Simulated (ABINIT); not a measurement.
# Unstable phonons of Ca

Ca, cubic, space group Pm3̄m (No. 221); a = 3.353 Å. The phonons were computed with LDA in ABINIT from force constants that density-functional perturbation theory gave on 4 × 4 × 4 wavevectors (a plane-wave cutoff of 816 eV and 12 × 12 × 12 k-points), at the computed lattice constants.

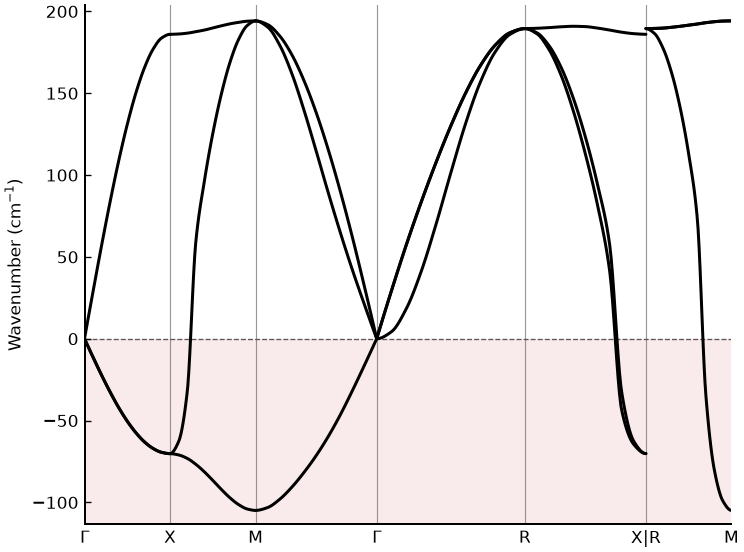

What lies below zero in the plot are imaginary frequencies. Two branches dip below zero; the softest mode has 105i cm⁻¹, at M. A static lattice of this kind isn't a minimum of the energy with LDA: displacing the atoms along the softest mode lowers it. Whether the structure survives at higher temperature isn't settled by this: that takes anharmonic calculations.

Ca normally takes another structure (Fm3̄m).

The underlying crystal structure is not the ambient form of Ca, or its cell was measured under non-ambient conditions.

Measured cost of this study's runs, whether or not they are used above (ABINIT, LDA, Ca, 1 atom, k-mesh 12×12×12, cutoff 30 Ha), on shared hosts:

| run | q-mesh | hardware | wall time |
| --- | --- | --- | --- |
| single point | – | 4 MPI ranks of Arm Neoverse V1 | 9 s |
| phonons by linear response | 4×4×4 | 4 MPI ranks of Arm Neoverse V1 | 27 min |
| phonon dispersion | 4×4×4 | 1 thread of Arm Neoverse V1 | 0.51 s |

Each time is that of one step. Some steps read the files of earlier runs, which need not all be listed here.
